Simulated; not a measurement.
## Run report: Si₂H₂, single-point calculation

System: Si₂H₂.
Method: RKS wB97M-V/def2-TZVPP.

The geometry is a minimum found at another level. The geometry comes from this level: PBE0-D4/def2-TZVP.

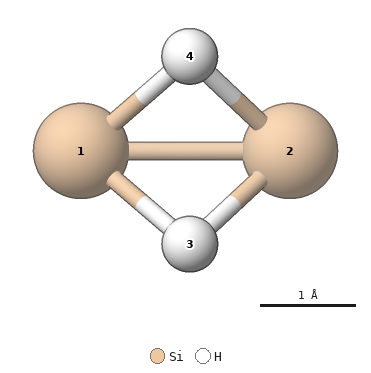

Fig. 1: The structure (ball-and-stick view, seen on its broad side; atoms are numbered from 1 in the order of the input).

### Summary

- outcome: converged
- total energy: −15784.5248 eV
- SCF solution under orbital rotations: stable
- hardware: 2 threads of Arm Neoverse V1, 23 GiB of memory available, shared host
- wall time: 3.6 s (CPU time 6.9 s)
- peak memory: 0.21 GiB

### Input
```yaml
crystal:
  periodic: [false, false, false]
  atoms:
    - {symbol: Si, position_ang: [0.168108, 0.230400, 1.134537]}
    - {symbol: Si, position_ang: [-0.838885, -0.349819, -0.736502]}
    - {symbol: H, position_ang: [0.593701, -0.881689, -0.046180]}
    - {symbol: H, position_ang: [0.077076, 1.001108, -0.351855]}
basis:
  gaussian: {orbitals: def2-TZVPP}
hamiltonian: {xc: {name: wB97M-V}}
```

Command:
```bash
dft run in.yaml --threads 2 --pin off --events-out ev --progress --plain --max-ram 4352MiB
```

### The program's output
```
Functional definition: wB97M-V
  name "wB97M-V"
  cite "Mardirossian & Head-Gordon, J. Chem. Phys. 144, 214110 (2016) doi:10.1063/1.4952647"
  cite "Becke, J. Chem. Phys. 107, 8554 (1997) doi:10.1063/1.475007"
  cite "Vydrov & Van Voorhis, J. Chem. Phys. 133, 244103 (2010) doi:10.1063/1.3521275"
  # Of w^i u^j: cxij and so on, Table III.
  parameter omega = 0.3/bohr
  parameter cx = 0.15
  parameter cx01 = 1.007
  parameter cx10 = 0.259
  parameter css00 = 0.443
  parameter css04 = -1.437
  parameter css10 = -4.535
  parameter css20 = -3.390
  parameter css43 = 4.278
  parameter cos00 = 1.000
  parameter cos10 = 1.358
  parameter cos20 = 2.924
  parameter cos21 = -8.812
  parameter cos60 = -1.390
  parameter cos61 = 9.142
  parameter b = 6.0
  parameter c = 0.01
  gx(w, u) = 1 - cx + cx01*u + cx10*w
  gss(w, u) = css00 + css04*u^4 + css10*w + css20*w^2 + css43*w^4*u^3
  gos(w, u) = cos00 + cos10*w + (cos20 + cos21*u)*w^2 + (cos60 + cos61*u)*w^6
  exchange = spin_sum(e_x_unif_sr(omega)*gx(b97_w, b97_u_x)) + cx*exact_x_sr(omega) + exact_x_lr(omega)
  correlation = spin_sum(e_c_pw_mod_same_spin*gss(b97_w, b97_u_same))
      + integral(e_c_pw_mod_opposite_spin*gos(b97_w_opposite, b97_u_opposite)) + vv10(b, c)
700 factors; their error is unknown
146 factors; integrals over basis functions are off by at most 3.0e-5 eV
mean field evaluation 1: about -15784.0648 eV, gradient 1.1e1 eV
mean field evaluation 2: about -15784.4411 eV, gradient 5.6e0 eV
mean field evaluation 4: about -15784.5149 eV, gradient 1.9e-1 eV
mean field evaluation 8: about -15784.5248 eV, gradient 2.8e-2 eV
mean field -15784.52476861 eV, -580.0705861112 hartree, gradient 3.2e-5 eV, S^2 0.000000; 0 other end points of the search recorded, 0 dependent functions left out
reference -15784.52480441 eV, -580.0705874267 hartree; 15, 15 occupied and 97, 97 virtual orbitals, 700 factors
Total energy: -15784.52480441 eV, -580.0705874267 hartree
```
